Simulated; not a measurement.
# A wrong correction and its price: Br_i in Li₆MgBr₈

A Br interstitial, placed in a void with 7 neighbours (Br_i) in Li₆MgBr₈ (Fm3̄m), in a supercell of 60 atoms, by PBEsol. The same total energies are turned into formation energies twice: with the image charges screened by the host's static dielectric constant, and with no screening of the image charge.

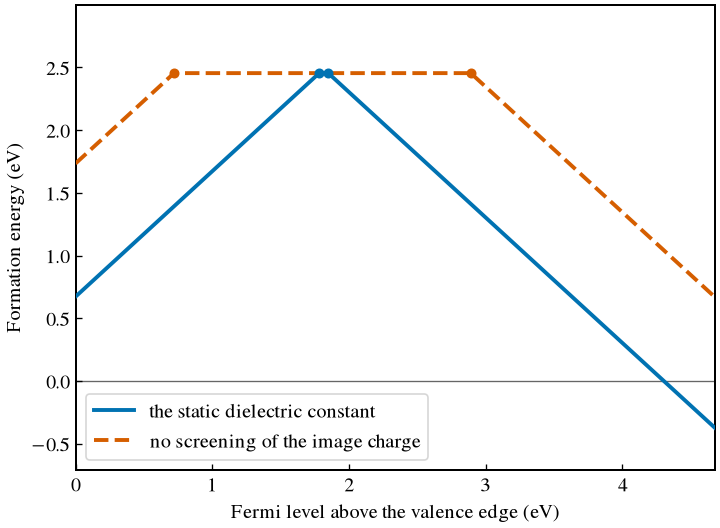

```
charge state  static dielectric constant (eV)  no screening of the image charge (eV)  difference (eV)
          +1                             0.67                                   1.73             1.06
           0                             2.45                                   2.45             0.00
          −1                             4.30                                   5.35             1.04
```

The image correction then takes the full Coulomb energy of point charges in vacuum; the state +1 shifts up by 1.06 eV, while the neutral one stays. ε(+1/0) moves from 1.78 to 0.72 eV above the valence edge. Energies are for the Fermi level at the valence edge, with pure elements as references.

Values given without a source come from calculations.

Measured cost of this study's runs, whether or not they are used above, all on 4 threads of Arm Neoverse V1, shared host:

| run | level | formula | atoms | charge | k-mesh | cutoff | runs | wall time |
| --- | --- | --- | --- | --- | --- | --- | --- | --- |
| relaxation of atoms | PBEsol | Li24Mg4Br33 | 61 | -1 | 1×1×1 | 420 eV | 1 | 83 s |
| relaxation of atoms | PBEsol, spin-polarised | Li24Mg4Br33 | 61 | 0 | 1×1×1 | 420 eV | 1 | 5.4 min |
| relaxation of atoms | PBEsol | Li24Mg4Br33 | 61 | +1 | 1×1×1 | 420 eV | 1 | 3.1 min |
| relaxation of atoms | PBEsol, spin-polarised | Li24Mg4Br33 | 61 | +1 | 1×1×1 | 420 eV | 1 | 5.3 min |
| relaxation of atoms | PBEsol | Li6MgBr8 | 60 | 0 | 1×1×1 | 420 eV | 1 | 18 s |
| SCF and bands | PBEsol | Li6MgBr8 | 15 | 0 | 5×5×5 | 420 eV | 2 | 22 s each |
| SCF, from a saved state | PBEsol | Li24Mg4Br33 | 61 | -1 | 2×2×2 | 420 eV | 1 | 1.9 min |
| SCF, from a saved state | PBEsol, spin-polarised | Li24Mg4Br33 | 61 | 0 | 2×2×2 | 420 eV | 3 | 3.8 to 5.4 min each |
| SCF and fields at the nuclei, from a saved state | PBEsol, spin-polarised | Li24Mg4Br33 | 61 | 0 | 2×2×2 | 420 eV | 1 | 4.2 min |
| SCF, from a saved state | PBEsol | Li24Mg4Br33 | 61 | +1 | 2×2×2 | 420 eV | 1 | 2.2 min |
| SCF and fields at the nuclei, from a saved state | PBEsol, spin-polarised | Li24Mg4Br33 | 61 | +1 | 2×2×2 | 420 eV | 1 | 4.2 min |
| SCF | PBEsol | Li6MgBr8 | 60 | 0 | 2×2×2 | 420 eV | 1 | 16 s |
| place-levels (post-processing) | PBEsol | Li24Mg4Br33 | 61 | 0 | – | – | 1 | 0.56 s |
| place-levels (post-processing) (altered settings) | PBEsol | Li24Mg4Br33 | 61 | 0 | – | – | 1 | 0.61 s |

Each time is that of one step. Some steps read the files of earlier runs, which need not all be listed here.
